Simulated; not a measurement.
# Relaxation around a Mg interstitial in AlAs

A Mg interstitial in AlAs, a crystal with space group F4̄3m: neutral, in a supercell of 55 atoms. The atoms were relaxed with r²SCAN.

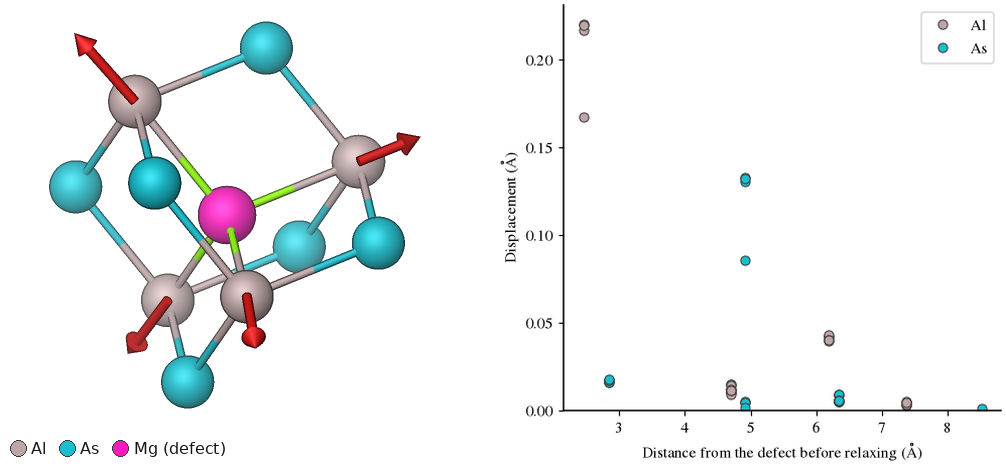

Left: the surroundings of the defect before relaxing, with arrows 7 times as long as the displacements. Right: how far each other atom moves.

The nearest neighbours of the Mg atom are four Al. Their distance from it grows from 2.46 to 2.66 Å on average. The largest displacement of another atom is 0.22 Å; beyond 6.0 Å, half the shortest distance between a defect and its periodic image, no atom moves by more than 0.05 Å.

The run (relaxation of atoms, r2SCAN, MgAl27As27, 55 atoms, k-mesh 2×2×2, cutoff 500 eV) took 4.8 min on 4 threads of Intel Xeon 6975P-C (Granite Rapids), shared host.
